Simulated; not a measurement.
# Optical response of a layer of CdF2 (model structure)

Aim: how much light one layer of CdF2 (model structure) absorbs, and at which energies. The cell was made here by substitution or stacking, whether or not such a phase is known.

Program: an electronic-structure code. Level of theory: DFT, PBE, plane-wave PAW, default files, scalar-relativistic, independent-particle optical response without local fields. Results are calculated unless marked as measured.

## 1. Starting point

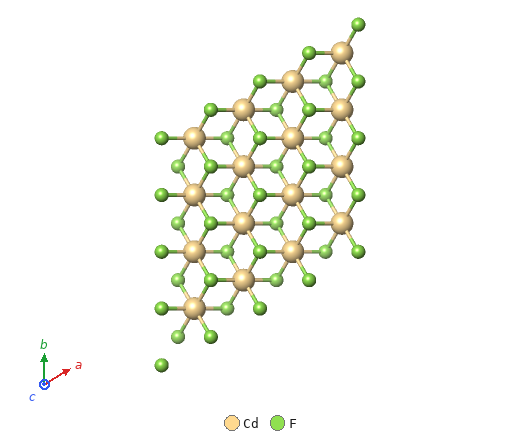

Start, viewed from above; cadmium orange, fluorine green. 4×4×1 cells are drawn. Bonds to atoms that aren't drawn are left out. Some periodic images of atoms are drawn too.

The cell holds 3 atoms: 1 Cd and 2 F. Cell: a = 2.954 Å, b = 2.954 Å, c = 28.265 Å, α = 90.0°, β = 90.0°, γ = 60.0°. All Cl replaced by F in a single layer of CdCl2. Vacuum lies along c. The height across the vacuum is the one that the program set for its solve, not the one typed.

Coordinates:

```cif
data_structure
_symmetry_space_group_name_H-M 'P 1'
_symmetry_Int_Tables_number 1
_cell_length_a 2.9539
_cell_length_b 2.9539
_cell_length_c 28.2653
_cell_angle_alpha 90.000
_cell_angle_beta 90.000
_cell_angle_gamma 60.000
_cell_volume 213.58
loop_
_atom_site_label
_atom_site_type_symbol
_atom_site_fract_x
_atom_site_fract_y
_atom_site_fract_z
_atom_site_occupancy
Cd1 Cd 0.66667 0.66667 0.33451 1
F2 F 0.00000 0.00000 0.37400 1
F3 F 0.33333 0.33333 0.29501 1
```

## 2. Relaxation

Spectra hang on bond lengths, so the cell is first brought to its minimum.

This step: DFT, PBE, plane-wave PAW, default files, scalar-relativistic, relaxation.

Contents of input.yaml:

```yaml
crystal:
  lattice:
    - [2.95387931, 0.0, 0.0]
    - [1.47693966, 2.55813452, 0.0]
    - [0.0, 0.0, 18.91]
  atoms:
    - { symbol: Cd, position: [0.66666667, 0.66666667, 0.5] }
    - { symbol: F, position: [0.0, 0.0, 0.55903418] }
    - { symbol: F, position: [0.33333333, 0.33333333, 0.44096582] }
  periodic: [true, true, false]
kpoints:
  mp_grid: { grid: [10, 10, 1] }
scf:
  occupations: { method: fermi_dirac, width: 0.05 }
hamiltonian:
  xc: pbe
  pseudopotentials: { kind: paw }
output:
  forces: true
  stress: true
relax:
  f_tol: 0.02
  max_steps: 50
  cell: {}
```

Launch:

```console
dft run input.yaml --threads 4 --pin off --max-ram 8192MiB --backend cpu --events-out ev --progress --plain --runs-dir out
```

Numbers of over 12 decimals in the logs are rounded to 6 here.

What it wrote:

```text
Warning: crystal.periodic: the lattice vector that does not repeat stood 0.000° off the slab's normal, 18.910 Å along it as the deck builds it. The run solves the slab on a vector along the normal, 28.265 Å long, with every atom where it was (on the deck's vector they left 16.68 Å outside them, and the widest stretch free of ions among them is 1.12 Å). A fractional position that the run reports is one of the run's ce [...]
crystal.periodic: the lattice vector that does not repeat stood 0.000° off the slab's normal, 18.910 Å along it as the deck builds it. The run solves the slab on a vector along the normal, 28.265 Å long, with every atom where it was (on the deck's vector they left 16.68 Å outside them, and the widest stretch free of ions among them is 1.12 Å). A fractional position that the run reports is one of the run's cell, which [...]
Engine: dft, x86_64-unknown-linux-gnu
Pseudopotentials: kind: paw
Pseudopotential: Cd, paw, valence charge 20, recommended cutoff 420 eV (normal), Cd.paw
Pseudopotential: F, paw, valence charge 7, recommended cutoff 420 eV (normal), F.paw
Functional definition: PBE
  parameter kappa = 0.804
  parameter beta = 0.066725
  exchange = pbe_x(kappa = kappa, mu = beta*pi^2/3)
  correlation = pbe_c(beta = beta)
Crystal: 3 atoms, lattice volume = 213.585 Å³
Basis set: ecut = 420 eV, 4103 PW (Γ), exchange–correlation on 40×40×384 points (8 copies of the dense FFT grid, shifted against one another)
Bands: 21, of which v1, the nominal top of the filled ones, is band 17 counted from 1 (16 counted from 0)
Symmetry: 12 space group operations
Space group: P-3m1 (ITA 164), of the structure as read, at distance tolerance 6.0e-5 Å
k-points: 14 of 100
Non-local potential: Cd, projectors of the file, l = 0: 3, l = 1: 2, l = 2: 2, l = 3: 1
Non-local potential: F, projectors of the file, l = 0: 2, l = 1: 2, l = 2: 1
PAW form: soft (Blöchl's): semilocal exchange-correlation on the pseudo side does not see the compensation charge
PAW one-centre angular grid: Cd, 590 points (default); XC on 64 Gauss nodes
PAW one-centre angular grid: F, 110 points (default); XC on 64 Gauss nodes
Initial density: superposition of atomic densities (neutral atoms: chi_scale 0, normalization atom), corrected by the library's trained network
Initial wavefunctions: pseudopotential atomic-orbital guess
Functional: x = pbe(κ = 0.804, μ = 0.219515), c = pbe(β = 0.066725)
SCF iter   1: F=—  HF=-9869.722841 eV  |F-HF|=—  |Δ(HF+E_count)|=         —  Δρ=1.86e-3  dr2=1.15e-2  ethr=1.77e-3  ⟨swp⟩=12.0  Hψ=2288  notcnv=0
preconditioner: auto → Resta (q_TF=auto, 2.009 Å⁻¹)  ε∞=1.6  [insulator: Δε(μ)=4.267 eV  Ē_g=16.616 eV  σ=0.050 eV  W_gap=1.00  n_scr=18 (ndim 8)  ℏωp=13.0 eV  f_vac=0.826  D(μ)=0.00/eV (n_scr^D=0)  ε∞_Penn≈1.6  vacuum switching on, ρ_ref=2.0e-2 e/Å³]
SCF iter   2: F=—  HF=-9869.718662 eV  |F-HF|=—  |Δ(HF+E_count)|=   4.18e-3  Δρ=8.10e-4  dr2=1.91e-3  ethr=3.38e-5  ⟨swp⟩=4.0  Hψ=875  notcnv=0
SCF iter   3: F=—  HF=-9869.718132 eV  |F-HF|=—  |Δ(HF+E_count)|=   5.30e-4  Δρ=3.40e-4  dr2=3.94e-4  ethr=5.62e-6  ⟨swp⟩=3.4  Hψ=685  notcnv=0
SCF iter   4: F=—  HF=-9869.718356 eV  |F-HF|=—  |Δ(HF+E_count)|=   2.24e-4  Δρ=5.66e-5  dr2=9.63e-6  ethr=1.16e-6  ⟨swp⟩=4.5  Hψ=652  notcnv=0
SCF iter   5: F=—  HF=-9869.718452 eV  |F-HF|=—  |Δ(HF+E_count)|=   9.60e-5  Δρ=2.07e-5  dr2=5.60e-7  ethr=2.83e-8  ⟨swp⟩=3.6  Hψ=828  notcnv=0
SCF iter   6: F=-9869.718453 eV  HF=-9869.718453 eV  |F-HF|=2.60e-7  |Δ(HF+E_count)|=   1.10e-6  Δρ=5.05e-6  dr2=4.22e-8  ethr=2.94e-10  ⟨swp⟩=7.5  Hψ=1538  notcnv=0
SCF 1 converged in 6 iterations: F = -9869.718453 eV  dr2 = 4.22e-8
  greatest PAW one-centre occupation: 1.001 electrons in one spin orbital (limit 2), on the Cd atom at site 0 (counted from 0), in its partial waves of l = 1
relax step   1: F+E_penalty+E_count = -9869.71845302 eV  Δ(F+E_penalty+E_count) = +0.000e0 eV  max|allowed force component| = 3.787e0 eV/Å  Δτ_max = 0.0000 Å  P = +32.589 N/m  Ω = 213.585 Å³  fix = [c, alpha, beta]  reactions: c +0.000 N/m  (6 SCF iters, dr2 threshold 1.00e-7 eV, accepted)
Crystal: 3 atoms, lattice volume = 234.902 Å³
Basis set: ecut = 420 eV, 4607 PW (Γ), exchange–correlation on 40×40×384 points (8 copies of the dense FFT grid, shifted against one another)
Initial density: handed on by an earlier stage of this run
Initial wavefunctions: those handed on with the density
iter 1 solved again at ethr=3.96e-4 eV; its pass at ethr=3.10e-3 eV (dr2=1.35e-1 eV) is discarded
SCF iter   1: F=—  HF=-9871.173454 eV  |F-HF|=—  |Δ(HF+E_count)|=         —  Δρ=9.23e-3  dr2=1.35e-1  ethr=3.96e-4  ⟨swp⟩=2.3  Hψ=2276  notcnv=0
preconditioner: auto → none  [insulator: Δε(μ)=3.879 eV  Ē_g=15.631 eV  σ=0.050 eV  W_gap=1.00  n_scr=16 (ndim 8)  ℏωp=12.4 eV  f_vac=0.826  D(μ)=0.00/eV (n_scr^D=0)  ε∞_Penn≈1.6]
SCF iter   2: F=—  HF=-9871.127120 eV  |F-HF|=—  |Δ(HF+E_count)|=   4.63e-2  Δρ=2.77e-3  dr2=1.03e-2  ethr=3.96e-4  ⟨swp⟩=4.0  Hψ=644  notcnv=0
SCF iter   3: F=—  HF=-9871.124733 eV  |F-HF|=—  |Δ(HF+E_count)|=   2.39e-3  Δρ=1.13e-3  dr2=1.50e-3  ethr=3.03e-5  ⟨swp⟩=3.0  Hψ=630  notcnv=0
SCF iter   4: F=—  HF=-9871.124721 eV  |F-HF|=—  |Δ(HF+E_count)|=   1.16e-5  Δρ=4.19e-4  dr2=1.75e-4  ethr=4.40e-6  ⟨swp⟩=3.2  Hψ=602  notcnv=0
SCF iter   5: F=—  HF=-9871.124927 eV  |F-HF|=—  |Δ(HF+E_count)|=   2.06e-4  Δρ=1.55e-4  dr2=2.31e-5  ethr=5.16e-7  ⟨swp⟩=3.0  Hψ=621  notcnv=0
SCF iter   6: F=—  HF=-9871.124944 eV  |F-HF|=—  |Δ(HF+E_count)|=   1.67e-5  Δρ=2.31e-5  dr2=5.71e-7  ethr=6.78e-8  ⟨swp⟩=3.1  Hψ=622  notcnv=0
SCF iter   7: F=-9871.124945 eV  HF=-9871.124945 eV  |F-HF|=5.81e-9  |Δ(HF+E_count)|=   8.56e-7  Δρ=2.70e-6  dr2=5.98e-9  ethr=8.82e-10  ⟨swp⟩=6.6  Hψ=1416  notcnv=0
SCF 2 converged in 7 iterations: F = -9871.124945 eV  dr2 = 5.98e-9
relax step   2: F+E_penalty+E_count = -9871.12494470 eV  Δ(F+E_penalty+E_count) = -1.406e0 eV  max|allowed force component| = 9.998e-1 eV/Å  Δτ_max = 0.0862 Å  P = +12.990 N/m  Ω = 234.902 Å³  energy of the carried Pulay correction = -1.427e-2 eV  fix = [c, alpha, beta]  reactions: c +0.000 N/m  (7 SCF iters, dr2 threshold 3.00e-7 eV, accepted)
Crystal: 3 atoms, lattice volume = 257.244 Å³
Basis set: ecut = 420 eV, 5147 PW (Γ), exchange–correlation on 40×40×384 points (8 copies of the dense FFT grid, shifted against one another)
iter 1 solved again at ethr=8.80e-5 eV; its pass at ethr=3.10e-3 eV (dr2=2.99e-2 eV) is discarded
SCF iter   1: F=—  HF=-9871.507797 eV  |F-HF|=—  |Δ(HF+E_count)|=         —  Δρ=3.48e-3  dr2=2.88e-2  ethr=8.80e-5  ⟨swp⟩=2.9  Hψ=2295  notcnv=0
[...]
relax step   6: F+E_penalty+E_count = -9871.55733648 eV  Δ(F+E_penalty+E_count) = -5.511e-6 eV  max|allowed force component| = 7.274e-3 eV/Å  Δτ_max = 0.0014 Å  P = +0.034 N/m  Ω = 271.376 Å³  energy of the carried Pulay correction = -3.580e-2 eV  fix = [c, alpha, beta]  reactions: c +0.000 N/m  (4 SCF iters, dr2 threshold 2.61e-8 eV, accepted)
relax step   7: F+E_penalty+E_count = -9871.79062169 eV  Δ(F+E_penalty+E_count) = -2.333e-1 eV  max|allowed force component| = 1.626e-2 eV/Å  Δτ_max = 0.0000 Å  P = +4.230 N/m  Ω = 271.376 Å³  fix = [c, alpha, beta]  reactions: c +0.000 N/m  stress off target by 4.23e0 N/m on what of the cell is left free  SCF on the basis re-selected at this cell (its energy is not comparable with the rows above)  (8 SCF iters)
relax step   8: F+E_penalty+E_count = -9871.88431619 eV  Δ(F+E_penalty+E_count) = -9.369e-2 eV  max|allowed force component| = 6.395e-3 eV/Å  Δτ_max = 0.0590 Å  P = +2.353 N/m  Ω = 285.991 Å³  energy of the carried Pulay correction = -1.092e-2 eV  fix = [c, alpha, beta]  reactions: c +0.000 N/m  (7 SCF iters, dr2 threshold 3.00e-7 eV, accepted)
relax step   9: F+E_penalty+E_count = -9871.90867245 eV  Δ(F+E_penalty+E_count) = -2.436e-2 eV  max|allowed force component| = 1.685e-2 eV/Å  Δτ_max = 0.0803 Å  P = -0.174 N/m  Ω = 306.259 Å³  energy of the carried Pulay correction = -3.519e-2 eV  fix = [c, alpha, beta]  reactions: c -0.000 N/m  (7 SCF iters, dr2 threshold 3.00e-7 eV, accepted)
relax step  10: F+E_penalty+E_count = -9871.91166493 eV  Δ(F+E_penalty+E_count) = -2.992e-3 eV  max|allowed force component| = 2.374e-3 eV/Å  Δτ_max = 0.0096 Å  P = +0.045 N/m  Ω = 304.331 Å³  energy of the carried Pulay correction = -3.265e-2 eV  fix = [c, alpha, beta]  reactions: c +0.000 N/m  (6 SCF iters, dr2 threshold 5.07e-8 eV, accepted)
relax step  11: F+E_penalty+E_count = -9871.95394246 eV  Δ(F+E_penalty+E_count) = -4.228e-2 eV  max|allowed force component| = 4.905e-3 eV/Å  Δτ_max = 0.0000 Å  P = +0.477 N/m  Ω = 304.331 Å³  fix = [c, alpha, beta]  reactions: c +0.000 N/m  stress off target by 4.77e-1 N/m on what of the cell is left free  SCF on the basis re-selected at this cell (its energy is not comparable with the rows above)  (8 SCF iters)
relax step  12: F+E_penalty+E_count = -9871.95429376 eV  Δ(F+E_penalty+E_count) = -3.513e-4 eV  max|allowed force component| = 8.529e-3 eV/Å  Δτ_max = 0.0095 Å  P = +0.108 N/m  Ω = 307.501 Å³  energy of the carried Pulay correction = -1.724e-3 eV  fix = [c, alpha, beta]  reactions: c +0.000 N/m  (7 SCF iters, dr2 threshold 3.00e-7 eV, accepted)
relax step  13: F+E_penalty+E_count = -9871.95376258 eV  Δ(F+E_penalty+E_count) = +5.312e-4 eV  max|allowed force component| = 7.228e-3 eV/Å  Δτ_max = 0.0074 Å  P = +0.032 N/m  Ω = 308.774 Å³  energy of the carried Pulay correction = -2.461e-3 eV  fix = [c, alpha, beta]  reactions: c +0.000 N/m  (6 SCF iters, dr2 threshold 1.94e-8 eV, accepted)
relax step  14: F+E_penalty+E_count = -9871.95630367 eV  Δ(F+E_penalty+E_count) = -2.541e-3 eV  max|allowed force component| = 7.551e-3 eV/Å  Δτ_max = 0.0000 Å  P = +0.051 N/m  Ω = 308.774 Å³  fix = [c, alpha, beta]  reactions: c +0.000 N/m  stress off target by 5.13e-2 N/m on what of the cell is left free  SCF on the basis re-selected at this cell (its energy is not comparable with the rows above)  (6 SCF iters)
relax step  15: F+E_penalty+E_count = -9871.95618141 eV  Δ(F+E_penalty+E_count) = +1.223e-4 eV  max|allowed force component| = 1.053e-4 eV/Å  Δτ_max = 0.0003 Å  P = -0.001 N/m  Ω = 309.045 Å³  energy of the carried Pulay correction = -1.396e-4 eV  fix = [c, alpha, beta]  reactions: c -0.000 N/m  (5 SCF iters, dr2 threshold 4.39e-9 eV, accepted)
iter 1 solved again at ethr=6.13e-7 eV; its pass at ethr=3.10e-3 eV (dr2=2.08e-4 eV) is discarded
SCF iter   1: F=—  HF=-9871.956247 eV  |F-HF|=—  |Δ(HF+E_count)|=         —  Δρ=5.06e-6  dr2=8.18e-9  ethr=6.13e-7  ⟨swp⟩=4.5  Hψ=2981  notcnv=0
eigensolver tolerance schedule: the retry pair's looser diagonalisation over-reported the residual by 25470.65 of it (diagonalisation noise at an unbounded share of the residual, at the tolerance the schedule requests for it); recorded, not acted on — ethr = c·dr2/N_el stays at c = 1.0e-1
preconditioner: auto → none  [insulator: Δε(μ)=3.871 eV  Ē_g=14.507 eV  σ=0.050 eV  W_gap=1.00  n_scr=16 (ndim 8)  ℏωp=10.8 eV  f_vac=0.838  D(μ)=0.00/eV (n_scr^D=0)  ε∞_Penn≈1.6]
SCF iter   2: F=—  HF=-9871.956344 eV  |F-HF|=—  |Δ(HF+E_count)|=   9.75e-5  Δρ=2.36e-6  dr2=2.50e-9  ethr=2.41e-11  ⟨swp⟩=5.1  Hψ=1057  notcnv=0
SCF iter   3: F=—  HF=-9871.956352 eV  |F-HF|=—  |Δ(HF+E_count)|=   7.95e-6  Δρ=1.00e-6  dr2=9.23e-10  ethr=7.37e-12  ⟨swp⟩=2.8  Hψ=508  notcnv=0
SCF iter   4: F=—  HF=-9871.956354 eV  |F-HF|=—  |Δ(HF+E_count)|=   1.88e-6  Δρ=2.35e-7  dr2=8.01e-11  ethr=2.71e-12  ⟨swp⟩=2.9  Hψ=525  notcnv=0
SCF iter   5: F=-9871.956354 eV  HF=-9871.956354 eV  |F-HF|=6.55e-8  |Δ(HF+E_count)|=   2.57e-8  Δρ=7.40e-8  dr2=5.28e-12  ethr=1.00e-12  ⟨swp⟩=9.1  Hψ=1734  notcnv=0
SCF 16 converged in 5 iterations: F = -9871.956354 eV  dr2 = 5.28e-12
relax step  16: F+E_penalty+E_count = -9871.95635408 eV  Δ(F+E_penalty+E_count) = -1.727e-4 eV  max|allowed force component| = 8.326e-5 eV/Å  Δτ_max = 0.0000 Å  P = -0.000 N/m  Ω = 309.045 Å³  fix = [c, alpha, beta]  reactions: c -0.000 N/m  stress off target by 7.72e-6 N/m on what of the cell is left free  SCF on the basis re-selected at this cell (its energy is not comparable with the rows above)  (5 SCF iters)
basis re-selected at this cell: Δ(F+E_penalty+E_count) = -1.727e-4 eV, ΔP = +0.001 N/m vs the last step (what re-selecting the basis moved, of the pressure what is left beyond the Pulay correction that the steps carried, after the strain that the cell walked since its last selection, with what the two solves' SCF thresholds leave and, on support functions, any second-order correction that the steps lacked; it is no m [...]
SCF converged after 5 iterations
Free energy (F): -9871.956354 eV
Harris-Foulkes:  -9871.956354 eV  (|F-HF|=6.55e-8)
Internal energy: -9871.956354 eV  (E = F + TS)
E sigma→0 (E₀):  -9871.956354 eV
Fermi energy:    -6.777886 eV
--- Per-component energies (eV) ---
  E_band       = -994.692322
  E_kinetic    = 916.366914
  E_local      = -63426.233230  (includes V_loc(G=0)·N_el)
  E_nonlocal   = 183.625444
  E_hartree    = 31216.197284
  E_xc         = -334.586136
  E_vxc        = -423.765009  (∫ρ·V_xc dr)
  E_paw        = -4487.240576  (= ΣΔE_a)
  E_vpaw       = -677.085127  (= ΣTr[D̂ρ^β])
  E_aug_tail   = 0.004128  (compensation charges beyond the density's cutoff)
  E_ewald      = 26059.909818
  E_smearing   = -0.000000  (= −TS)
  E_closure    = -0.000000  (closes the sum)
  Σ components = -9871.956354   (vs F -9871.956354, Δ=0.00e0)
--- Forces (eV/Å), atoms counted from 1 ---
  atom   1  Cd    -0.00000000     0.00000000     0.00000000
  atom   2  F      0.00000000     0.00000000    -0.00008326
  atom   3  F     -0.00000000    -0.00000000     0.00008326
  max |Σ_I F_I| component: 4.63e-18 eV/Å
--- 2D stress c σ (N/m, compression-positive) ---
       -0.000008       0.000000       0.000000
        0.000000      -0.000008       0.000000
        0.000000       0.000000      -0.000000
  P = ½ c Tr σ = -0.0000 N/m
--- Relaxed structure (12 steps of the walk, 12 accepted, 4 SCFs on fresh bases) ---
  F+E_penalty+E_count = -9871.95635408 eV   max|allowed force component| = 8.326e-5 eV/Å   (the final SCF, on the basis selected at the relaxed cell)
  cell:  # Å, volume = 309.0449 Å³
    - [3.553189, -3.472441903360472e-9, 0]
    - [1.776595, 3.077152, 0]
    - [0, 0, 28.265345]
  atoms:
    - { symbol: Cd, position: [0.666667, 0.666667, 0.334509] }
    - { symbol: F, position: [-2.4117065584867495e-18, 6.462148247273635e-19, 0.369686] }
    - { symbol: F, position: [0.333333, 0.333333, 0.299331] }
```

The job ended after 18 s (4 threads of Intel Xeon Platinum 8375C at 2.90GHz (Ice Lake), shared host; peak memory 0.63 GiB).

With the open boundary the program solves in a cell lengthened to 28.3 Å along the normal; volumes below are of that cell.

Relaxation path:

```
step  energy less that of the first step (eV)  largest force component (eV/Å)  volume (Å³)
   1                                   0.0000                          3.7874       213.58
   2                                  -1.4065                          0.9998       234.90
   3                                  -1.7834                          0.2459       257.24
   4                                  -1.8360                          0.0343       273.68
   5                                  -1.8389                          0.0204       271.29
   6                                  -1.8389                          0.0073       271.38
  7*                                  -2.0722                          0.0163       271.38
   8                                  -2.1659                          0.0064       285.99
   9                                  -2.1902                          0.0169       306.26
  10                                  -2.1932                          0.0024       304.33
 11*                                  -2.2355                          0.0049       304.33
  12                                  -2.2358                          0.0085       307.50
  13                                  -2.2353                          0.0072       308.77
 14*                                  -2.2379                          0.0076       308.77
  15                                  -2.2377                          0.0001       309.04
 16*                                  -2.2379                          0.0001       309.04
```

Relaxation steps marked * repeat the geometry before them on a plane-wave basis chosen anew for their cell, so energy and pressure can jump there.

The run keeps the 12 symmetry operations that it works with, so distortions that break them were not tested.

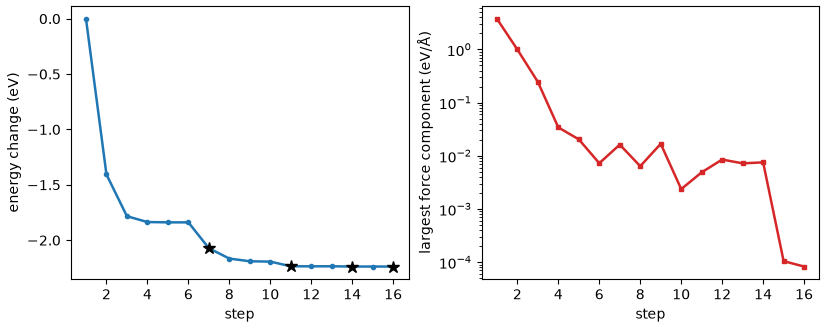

Energy and largest force along the relaxation. Stars mark steps on a basis chosen anew.

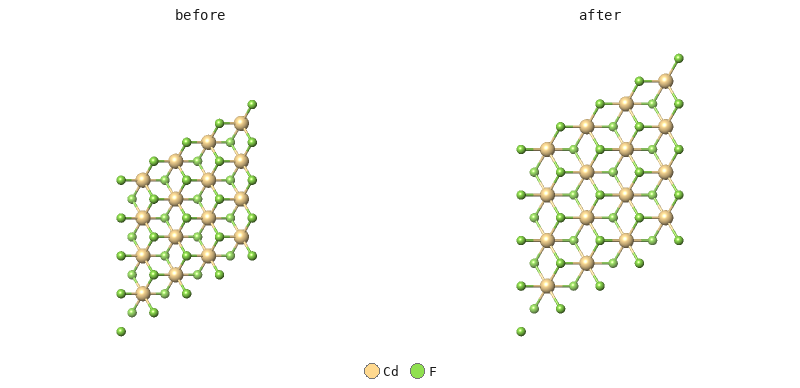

Before and after, at one scale. Bonds to atoms that aren't drawn are left out.

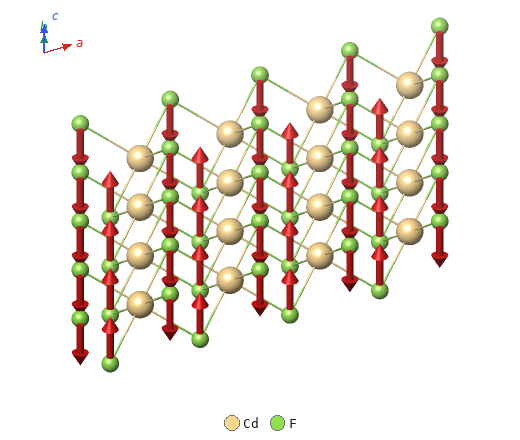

Displacements in the relaxation, exaggerated, measured against the changing cell; the longest in the cell stands for 0.12 Å. Bonds to atoms that aren't drawn are left out. 4×4×1 cells are drawn. Some periodic images of atoms are drawn too.

```
cell as run  before  after   change
      a (Å)   2.954  3.553  +20.3 %
      b (Å)   2.954  3.553  +20.3 %
```

The atoms that moved most (Å, along periodic axes as changes of fractional coordinates times the final cell, across vacuum about the mean position):

```
atom     dx     dy      dz  length
  F2  0.000  0.000  -0.122   0.122
  F3  0.000  0.000   0.122   0.122
```

The relaxed structure:

```cif
data_structure
_symmetry_space_group_name_H-M 'P 1'
_symmetry_Int_Tables_number 1
_cell_length_a 3.5532
_cell_length_b 3.5532
_cell_length_c 28.2653
_cell_angle_alpha 90.000
_cell_angle_beta 90.000
_cell_angle_gamma 60.000
_cell_volume 309.04
loop_
_atom_site_label
_atom_site_type_symbol
_atom_site_fract_x
_atom_site_fract_y
_atom_site_fract_z
_atom_site_occupancy
Cd1 Cd 0.66667 0.66667 0.33451 1
F2 F 0.00000 0.00000 0.36969 1
F3 F 0.33333 0.33333 0.29933 1
```

The relaxation ends with a largest force component of 8.3e-5 eV/Å.

(Continued in part 2 of 2.)

[Logs are printed without paths, hosts, clocks, repeated set-up lines and the standing remarks that a program may print on its own settings, such as how far it seeks lower states.]

[Hosts, paths, dates, database ids (printed as entryN), source tags and the programs' standing remarks are cut or masked in the printed files.]
